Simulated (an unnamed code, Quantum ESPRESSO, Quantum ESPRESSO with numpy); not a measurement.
# NaHO: band edges in two programs, part 3 of 4

Aim: do two plane-wave programs agree on the gap, masses and deformation potentials of NaHO?

Quantum ESPRESSO 7.5 and the unnamed code; DFT PBEsol, scalar-relativistic, plane waves, GBRV ultrasoft pseudopotentials (the session's first sound run).

So far, gap on the ground-state mesh (eV): step 2 (ground state, Quantum ESPRESSO) 3.36.

## Step 5: Transport from the interpolated bands, Quantum ESPRESSO

The bands are interpolated by star functions and summed on a fine mesh. With rigid bands and one relaxation time τ, the Seebeck coefficient is free of τ and the conductivities scale with it.

This step: DFT PBEsol, scalar-relativistic, plane waves, GBRV ultrasoft pseudopotentials (Quantum ESPRESSO with numpy post-processing).

Numbers from this step:

```yaml
hole_density_of_states_mass_at_300_k: 7.94 m_e, all valleys
electron_density_of_states_mass_at_300_k: 0.435 m_e, all valleys; rough where light
gap_used: 3.357 eV
```

Mean of the diagonal. Seebeck coefficient against n-type doping:

| n-type doping (cm^-3) | 300 K (μV/K) | 600 K (μV/K) | 900 K (μV/K) |
| --- | --- | --- | --- |
| 1.0e17 | -583 | -674 | -728 |
| 1.0e18 | -385 | -476 | -530 |
| 3.0e18 | -293 | -382 | -436 |
| 1.0e19 | -196 | -281 | -334 |
| 3.0e19 | - | -194 | -243 |
| 1.0e20 | - | -112 | -153 |
| 3.0e20 | -31.9 | -60.3 | -87.8 |
| 1.0e21 | -11.8 | -29.3 | -43.9 |

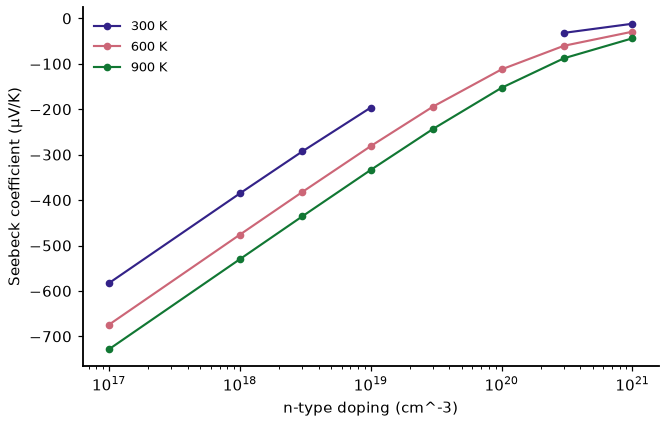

Seebeck coefficient against n-type doping.

Mean of the diagonal. Seebeck coefficient against p-type doping:

```csv
p-type doping (cm^-3),300 K (μV/K),600 K (μV/K),900 K (μV/K)
1.0e17,962,1051,1094
1.0e18,763,853,895
3.0e18,669,758,800
1.0e19,565,654,697
3.0e19,471,560,602
1.0e20,368,456,498
3.0e20,277,362,404
1.0e21,184,262,301
```

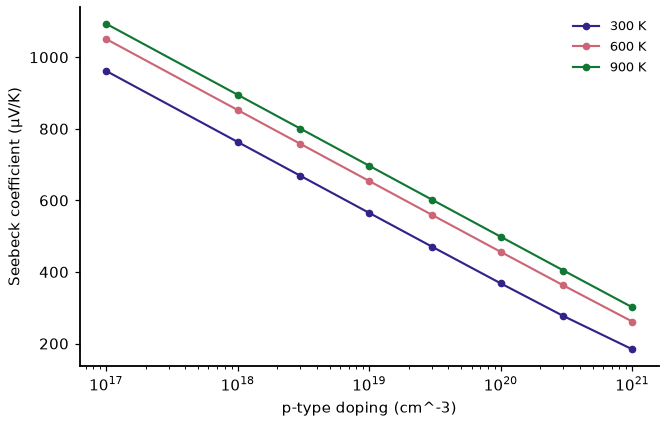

Seebeck coefficient, plotted against p-type doping.

Settings: bands on 12×12×12 points, 1105 star functions (5 a point), sums on 63×63×63; no shift of the gap.

## Step 6: Deformation potentials, Quantum ESPRESSO

Levels of different cells share no zero. Differences between bands need none; single edges are taken against the potential at the nuclei and a deep semicore band.

Numbers from this step:

- modulus for uniform scaling (Voigt): 33.5 GPa
- conduction volume potential: -1.844 eV, from the deepest semicore band
- valence volume potential: 1.625 eV, from the deepest semicore band
- longitudinal constants: 37.4, 37.4, 50.3 GPa, along x, y and z of the run's Cartesian frame, ions relaxed
- effective acoustic potentials: 1.82, 1.74 eV, electrons and holes, as the scattering model takes them: the volume part, with a shear part where a uniaxial potential or b and d were obtained; below cubic symmetry the r.m.s. over the strain directions that were run, each counted once
- bulk modulus: 32.2 GPa
- volume deformation potential of the gap: -3.469 eV, dE_gap/dlnV
- pressure coefficient of the gap: 102.9 meV/GPa

Central differences at +-0.01; hydro per unit volume strain; mean over a degenerate set; potential at the nuclei: smooth potential under a Gaussian of 0.2 Å, mean over atoms; neither reference gives absolute potentials. Deformation, by row:

```csv
strain,band,point,kx (Å⁻¹),ky (Å⁻¹),kz (Å⁻¹),"dE/d(strain), from the electrostatic potential at the nuclei (eV)",the same from the deepest semicore band (eV),lowest branch less the mean (eV),highest branch less the mean (eV)
hydro,conduction,Γ,0,0,0,-3.462,-1.844,-,-
hydro,valence,Γ,0,0,0,0.007,1.625,0,0
xx,conduction,Γ,0,0,0,-3.832,-1.629,-,-
xx,valence,Γ,0,0,0,0.035,2.238,-0.737,0.737
zz,conduction,Γ,0,0,0,-2.542,-1.999,-,-
zz,valence,Γ,0,0,0,0.181,0.724,0,0
```

One per cent more volume, by uniform scaling, moves the gap of 3.36 eV by -35 meV.

## Step 7: Zone-centre phonons and dielectric response, Quantum ESPRESSO

Polar scattering is set by the two dielectric constants and the longitudinal optical modes, which linear response at the zone centre gives.

This step: DFT PBEsol, scalar-relativistic, plane waves, GBRV ultrasoft pseudopotentials (Quantum ESPRESSO 7.5).

Input file ph.in:

```
phonons
&INPUTPH
  prefix = 'x'
  outdir = './tmp'
  fildyn = 'g.dyn'
  tr2_ph = 1.0d-16
  epsil  = .true.
/
0.000000000 0.000000000 0.000000000
```

Input file scf.in:

```
&CONTROL
  calculation = 'scf'
  prefix      = 'x'
  outdir      = './tmp'
  pseudo_dir  = './pseudo'
  tprnfor     = .true.
  tstress     = .true.
/
&SYSTEM
  ibrav       = 0
  nat         = 3
  ntyp        = 3
  ecutwfc     = 45.0
  ecutrho     = 270.0
  occupations = 'fixed'
  nbnd        = 10
/
&ELECTRONS
  conv_thr         = 1.0d-12
  mixing_beta      = 0.7
  electron_maxstep = 100
/
ATOMIC_SPECIES
 Na     22.9898  Na.upf
 H       1.0080  H.upf
 O      15.9990  O.upf
CELL_PARAMETERS angstrom
     1.878585721    1.084601972    2.464247079
    -1.878585721    1.084601972    2.464247079
     0.000000000   -2.169203944    2.464247079
ATOMIC_POSITIONS crystal
 Na     0.017085972   0.017085972   0.017085972
 H      0.614552942   0.614552942   0.614552942
 O      0.481566086   0.481566086   0.481566086
K_POINTS automatic
 9 9 9 0 0 0
```

Launch:

```bash
OMP_NUM_THREADS=1 mpirun -n 4 ph.x -nk 4 -in ph.in > ph.out
```

The program printed:

```text
[banner, memory and clock lines left out]
Program PHONON v.7.5

     ./tmp/x.save/

     IMPORTANT: XC functional enforced from input :
     Exchange-correlation= PBESOL
                           (   1   4  10   8   0   0   0)
     Any further DFT definition will be discarded
     Please, verify this is what you really want

     G-vector sticks info

     Check: negative core charge=   -0.000003
     Reading collected, re-writing distributed wavefunctions in ./tmp/

     Number and degeneracy of irreps per q-point
       N         xq(1)         xq(2)         xq(3)   N irreps
       1   0.000000000   0.000000000   0.000000000       6
        1   1   1   2   2   2

     Calculation of q =    0.0000000   0.0000000   0.0000000

     phonons

     bravais-lattice index     =            0
     lattice parameter (alat)  =       6.2039  a.u.
     unit-cell volume          =     203.2982 (a.u.)^3
     number of atoms/cell      =            3
     number of atomic types    =            3
     kinetic-energy cut-off    =      45.0000  Ry
     charge density cut-off    =     270.0000  Ry
     convergence threshold     =      1.0E-16
     beta                      =       0.7000
     number of iterations used =            4
     Exchange-correlation= PBESOL
                           (   1   4  10   8   0   0   0)

     celldm(1)=    6.20393  celldm(2)=    0.00000  celldm(3)=    0.00000
     celldm(4)=    0.00000  celldm(5)=    0.00000  celldm(6)=    0.00000

     crystal axes: (cart. coord. in units of alat)
               a(1) = (  0.5722  0.3304  0.7506 )
               a(2) = ( -0.5722  0.3304  0.7506 )
               a(3) = (  0.0000 -0.6607  0.7506 )

     reciprocal axes: (cart. coord. in units 2 pi/alat)
               b(1) = (  0.8738  0.5045  0.4441 )
               b(2) = ( -0.8738  0.5045  0.4441 )
               b(3) = ( -0.0000 -1.0090  0.4441 )

     Atoms inside the unit cell:

     Cartesian axes

     site n.  atom      mass           positions (alat units)
        1  Na     22.9898   tau(    1) = (    0.00000   -0.00000    0.03847  )
        2  H       1.0080   tau(    2) = (   -0.00000    0.00000    1.38387  )
        3  O      15.9990   tau(    3) = (    0.00000    0.00000    1.08441  )

     Computing dynamical matrix for
                    q = (   0.0000000   0.0000000   0.0000000 )

      7 Sym.Ops. (with q -> -q+G )

     G cutoff =  263.2318  (  15211 G-vectors)     FFT grid: ( 36, 36, 36)
     G cutoff =  175.4878  (   8275 G-vectors)  smooth grid: ( 27, 27, 27)
     number of k points=    85
                       cart. coord. in units 2pi/alat
        k(    1) = (   0.0000000   0.0000000   0.0000000), wk =   0.0027435
        k(    2) = (  -0.0000000  -0.1121074   0.0493424), wk =   0.0164609
        k(    3) = (  -0.0000000  -0.2242147   0.0986848), wk =   0.0164609
        k(    4) = (  -0.0000000  -0.3363221   0.1480272), wk =   0.0164609
        k(    5) = (  -0.0000000  -0.4484294   0.1973696), wk =   0.0164609
        k(    6) = (  -0.0970878  -0.0560537   0.0986848), wk =   0.0164609
        k(    7) = (  -0.0970878  -0.1681610   0.1480272), wk =   0.0329218
        k(    8) = (  -0.0970878  -0.2802684   0.1973696), wk =   0.0329218
        k(    9) = (  -0.0970878  -0.3923758   0.2467120), wk =   0.0329218
        k(   10) = (  -0.0970878   0.5044831  -0.1480272), wk =   0.0329218
        k(   11) = (  -0.0970878   0.3923758  -0.0986848), wk =   0.0329218
        k(   12) = (  -0.0970878   0.2802684  -0.0493424), wk =   0.0329218
        k(   13) = (  -0.0970878   0.1681610  -0.0000000), wk =   0.0164609
        k(   14) = (  -0.1941756  -0.1121074   0.1973696), wk =   0.0164609
        k(   15) = (  -0.1941756  -0.2242147   0.2467120), wk =   0.0329218
        k(   16) = (  -0.1941756  -0.3363221   0.2960544), wk =   0.0329218
[...]
k(   78) = (  -0.0000000   0.7847515   0.0986848), wk =   0.0164609
        k(   79) = (  -0.0000000   0.6726441   0.1480272), wk =   0.0164609
        k(   80) = (  -0.0970878  -0.0560537   0.5427664), wk =   0.0164609
        k(   81) = (  -0.0970878   0.8408052   0.1480272), wk =   0.0329218
        k(   82) = (  -0.0970878   0.7286978   0.1973696), wk =   0.0329218
        k(   83) = (   0.6796147   0.3923758  -0.2467120), wk =   0.0164609
        k(   84) = (   0.0000000  -0.0000000   0.5921088), wk =   0.0054870
        k(   85) = (  -0.0000000   0.8968589   0.1973696), wk =   0.0164609

     PseudoPot. # 1 for Na read from file:
     ./pseudo/Na.upf
     Pseudo is Ultrasoft, Zval =  9.0
     Using radial grid of  819 points,  5 beta functions with:
                l(1) =   0
                l(2) =   0
                l(3) =   1
                l(4) =   1
                l(5) =   2
     Q(r) pseudized with  8 coefficients,  rinner =    1.250   1.250   1.250
                                                       1.250   1.250

     PseudoPot. # 2 for H  read from file:
     ./pseudo/H.upf
     Pseudo is Ultrasoft, Zval =  1.0
     Using radial grid of  615 points,  2 beta functions with:
                l(1) =   0
                l(2) =   0
     Q(r) pseudized with  8 coefficients,  rinner =    0.700

     PseudoPot. # 3 for O  read from file:
     ./pseudo/O.upf
     Pseudo is Ultrasoft + core correction, Zval =  6.0
     Using radial grid of  737 points,  5 beta functions with:
                l(1) =   0
                l(2) =   0
                l(3) =   1
                l(4) =   1
                l(5) =   2
     Q(r) pseudized with  8 coefficients,  rinner =    0.900   0.900   0.900
                                                       0.900   0.900

     Mode symmetry, C_3v (3m)   point group:

     Electric field:
     Dielectric constant
     Born effective charges as d Force / d E

     Atomic displacements:
     There are    6 irreducible representations

     Representation     1      1 modes -  To be done

     Representation     2      1 modes -  To be done

     Representation     3      1 modes -  To be done

     Representation     4      2 modes -  To be done

     Representation     5      2 modes -  To be done

     Representation     6      2 modes -  To be done

     Alpha used in Ewald sum =   2.7000

     Electric Fields Calculation

      thresh= 1.000E-02 alpha_mix =  0.700 |ddv_scf|^2 =  6.766E-08

      thresh= 2.601E-05 alpha_mix =  0.700 |ddv_scf|^2 =  3.568E-08

      thresh= 1.889E-05 alpha_mix =  0.700 |ddv_scf|^2 =  6.026E-09

      thresh= 7.762E-06 alpha_mix =  0.700 |ddv_scf|^2 =  7.638E-11

      thresh= 8.740E-07 alpha_mix =  0.700 |ddv_scf|^2 =  5.940E-13

      thresh= 7.707E-08 alpha_mix =  0.700 |ddv_scf|^2 =  3.388E-14

      thresh= 1.841E-08 alpha_mix =  0.700 |ddv_scf|^2 =  1.784E-15

      thresh= 4.223E-09 alpha_mix =  0.700 |ddv_scf|^2 =  4.223E-17

     End of electric fields calculation

          Dielectric constant in cartesian axis

          (       2.563967820      -0.000000000       0.000000000 )
          (       0.000000000       2.563967819       0.000000000 )
          (      -0.000000000       0.000000000       2.398234539 )

          Effective charges (d Force / dE) in cartesian axis without acoustic sum rule applied (asr)

           atom    1  Na    Mean Z*:        1.01664
      Ex  (        1.02022       -0.00000       -0.00000 )
      Ey  (       -0.00000        1.02022       -0.00000 )
      Ez  (       -0.00000       -0.00000        1.00950 )
           atom    2  H     Mean Z*:        0.28768
      Ex  (        0.36110       -0.00000        0.00000 )
      Ey  (       -0.00000        0.36110       -0.00000 )
      Ez  (       -0.00000        0.00000        0.14083 )
           atom    3  O     Mean Z*:       -1.30431
      Ex  (       -1.38109        0.00000       -0.00000 )
      Ey  (        0.00000       -1.38109        0.00000 )
      Ez  (       -0.00000        0.00000       -1.15076 )

          Effective charges Sum: Mean:        0.00001
              0.00023       -0.00000       -0.00000
             -0.00000        0.00023        0.00000
             -0.00000       -0.00000       -0.00043

          Effective charges (d Force / dE) in cartesian axis with asr applied:
           atom    1  Na    Mean Z*:        1.01664
      E*x (        1.02014       -0.00000       -0.00000 )
      E*y (       -0.00000        1.02014       -0.00000 )
      E*z (       -0.00000       -0.00000        1.00964 )
           atom    2  H     Mean Z*:        0.28767
      E*x (        0.36102        0.00000        0.00000 )
      E*y (        0.00000        0.36102        0.00000 )
      E*z (        0.00000       -0.00000        0.14097 )
           atom    3  O     Mean Z*:       -1.30432
      E*x (       -1.38116        0.00000        0.00000 )
      E*y (        0.00000       -1.38116        0.00000 )
      E*z (        0.00000        0.00000       -1.15062 )

     Representation #   1 mode #   1

     Self-consistent Calculation

      thresh= 1.000E-02 alpha_mix =  0.700 |ddv_scf|^2 =  8.654E-06

      thresh= 2.942E-04 alpha_mix =  0.700 |ddv_scf|^2 =  1.750E-07

      thresh= 4.184E-05 alpha_mix =  0.700 |ddv_scf|^2 =  1.299E-07

      thresh= 3.604E-05 alpha_mix =  0.700 |ddv_scf|^2 =  5.617E-10

      thresh= 2.370E-06 alpha_mix =  0.700 |ddv_scf|^2 =  9.823E-12

      thresh= 3.134E-07 alpha_mix =  0.700 |ddv_scf|^2 =  5.217E-13

      thresh= 7.223E-08 alpha_mix =  0.700 |ddv_scf|^2 =  7.042E-14

      thresh= 2.654E-08 alpha_mix =  0.700 |ddv_scf|^2 =  2.098E-16

[...]
End of self-consistent calculation

     Convergence has been achieved

     Representation #   2 mode #   2

     Self-consistent Calculation

[...]
End of self-consistent calculation

     Convergence has been achieved

     Representation #   3 mode #   3

     Self-consistent Calculation

[...]
End of self-consistent calculation

     Convergence has been achieved

     Representation #   4 modes #   4   5

     Self-consistent Calculation

[...]
End of self-consistent calculation

     Convergence has been achieved

     Representation #   5 modes #   6   7

     Self-consistent Calculation

[...]
thresh= 1.220E-09 alpha_mix =  0.700 |ddv_scf|^2 =  1.521E-18

     End of self-consistent calculation

     Convergence has been achieved

     Representation #   6 modes #   8   9

     Self-consistent Calculation

      thresh= 1.000E-02 alpha_mix =  0.700 |ddv_scf|^2 =  5.514E-06

      thresh= 2.348E-04 alpha_mix =  0.700 |ddv_scf|^2 =  8.194E-08

      thresh= 2.863E-05 alpha_mix =  0.700 |ddv_scf|^2 =  6.430E-10

      thresh= 2.536E-06 alpha_mix =  0.700 |ddv_scf|^2 =  4.723E-11

      thresh= 6.872E-07 alpha_mix =  0.700 |ddv_scf|^2 =  4.469E-13

      thresh= 6.685E-08 alpha_mix =  0.700 |ddv_scf|^2 =  5.405E-16

      thresh= 2.325E-09 alpha_mix =  0.700 |ddv_scf|^2 =  4.739E-17

     End of self-consistent calculation

     Convergence has been achieved

     Number of q in the star =    1
     List of q in the star:
          1   0.000000000   0.000000000   0.000000000

          Dielectric constant in cartesian axis

          (       2.563967820      -0.000000000       0.000000000 )
          (       0.000000000       2.563967819       0.000000000 )
          (      -0.000000000       0.000000000       2.398234539 )

          Effective charges (d Force / dE) in cartesian axis without acoustic sum rule applied (asr)

           atom    1  Na    Mean Z*:        1.01664
      Ex  (        1.02022       -0.00000       -0.00000 )
      Ey  (       -0.00000        1.02022       -0.00000 )
      Ez  (       -0.00000       -0.00000        1.00950 )
           atom    2  H     Mean Z*:        0.28768
      Ex  (        0.36110       -0.00000        0.00000 )
      Ey  (       -0.00000        0.36110       -0.00000 )
      Ez  (       -0.00000        0.00000        0.14083 )
           atom    3  O     Mean Z*:       -1.30431
      Ex  (       -1.38109        0.00000       -0.00000 )
      Ey  (        0.00000       -1.38109        0.00000 )
      Ez  (       -0.00000        0.00000       -1.15076 )

          Effective charges Sum: Mean:        0.00001
              0.00023       -0.00000       -0.00000
             -0.00000        0.00023        0.00000
             -0.00000       -0.00000       -0.00043

          Effective charges (d Force / dE) in cartesian axis with asr applied:
           atom    1  Na    Mean Z*:        1.01664
      E*x (        1.02014       -0.00000       -0.00000 )
      E*y (       -0.00000        1.02014       -0.00000 )
      E*z (       -0.00000       -0.00000        1.00964 )
           atom    2  H     Mean Z*:        0.28767
      E*x (        0.36102        0.00000        0.00000 )
      E*y (        0.00000        0.36102        0.00000 )
      E*z (        0.00000       -0.00000        0.14097 )
           atom    3  O     Mean Z*:       -1.30432
      E*x (       -1.38116        0.00000        0.00000 )
      E*y (        0.00000       -1.38116        0.00000 )
      E*z (        0.00000        0.00000       -1.15062 )

     Diagonalizing the dynamical matrix

     q = (    0.000000000   0.000000000   0.000000000 )

 **************************************************************************
     freq (    1) =      -0.129903 [THz] =      -4.333092 [cm-1]
     freq (    2) =      -0.095403 [THz] =      -3.182314 [cm-1]
     freq (    3) =      -0.095403 [THz] =      -3.182314 [cm-1]
     freq (    4) =       4.279324 [THz] =     142.742868 [cm-1]
     freq (    5) =       6.561363 [THz] =     218.863507 [cm-1]
     freq (    6) =       6.561363 [THz] =     218.863507 [cm-1]
     freq (    7) =      21.395789 [THz] =     713.686687 [cm-1]
     freq (    8) =      21.395789 [THz] =     713.686687 [cm-1]
     freq (    9) =     112.038869 [THz] =    3737.214411 [cm-1]
 **************************************************************************

     Mode symmetry, C_3v (3m)   point group:

     freq (   1-   1) =         -4.3  [cm-1]   --> A_1  L_1        I+R
     freq (   2-   3) =         -3.2  [cm-1]   --> E    L_3        I+R
     freq (   4-   4) =        142.7  [cm-1]   --> A_1  L_1        I+R
     freq (   5-   6) =        218.9  [cm-1]   --> E    L_3        I+R
     freq (   7-   8) =        713.7  [cm-1]   --> E    L_3        I+R
     freq (   9-   9) =       3737.2  [cm-1]   --> A_1  L_1        I+R
```

ε∞:

```
2.56 0.00 0.00
0.00 2.56 0.00
0.00 0.00 2.40
```

Born charge (rows field, columns displacement), before the sum rule (e), principal values of the symmetric part by kind of site:

| atom | atoms with these values | low | middle | high | mean |
| --- | --- | --- | --- | --- | --- |
| Na1 | 1 | 1.01 | 1.02 | 1.02 | 1.02 |
| H2 | 1 | 0.14 | 0.36 | 0.36 | 0.29 |
| O3 | 1 | -1.38 | -1.38 | -1.15 | -1.30 |

In full for Na1:

```
1.02 0.00 0.00
0.00 1.02 0.00
0.00 0.00 1.01
```

Normalised displacements of the dynamical-matrix file; no sum rule. The modes at Γ (shares of kinetic energy by element, %):

```
mode  frequency (cm⁻¹)     symmetry  Na %  H %  O %
   1              -4.3  A_1 L_1 I+R    58    3   40
   2              -3.2    E L_3 I+R    57    3   40
   3              -3.2    E L_3 I+R    57    3   40
   4             142.7  A_1 L_1 I+R    42    3   54
   5             218.9    E L_3 I+R    39    1   60
   6             218.9    E L_3 I+R    39    1   60
   7             713.7    E L_3 I+R     3   97    0
   8             713.7    E L_3 I+R     3   97    0
   9            3737.2  A_1 L_1 I+R     0   94    6
```

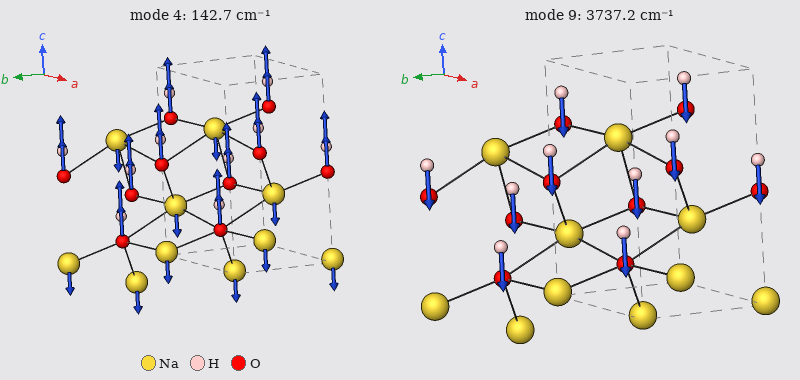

Displacement patterns of modes 4 and 9 at Γ; arrows are exaggerated. Bonds to atoms that aren't drawn are left out. 1×2×1 conventional cells are drawn. Some periodic images of atoms are drawn too.

(Part 3 of 4 ends here.)

[Launcher and loader lines and one remark on files are left out of these logs.]

[Logs are printed without paths, hosts, clocks, repeated set-up lines and the standing remarks that a program may print on its own settings, such as how far it seeks lower states.]

[Hosts, paths, dates, database ids (printed as entryN), source tags and the programs' standing remarks are cut or masked in the printed files.]
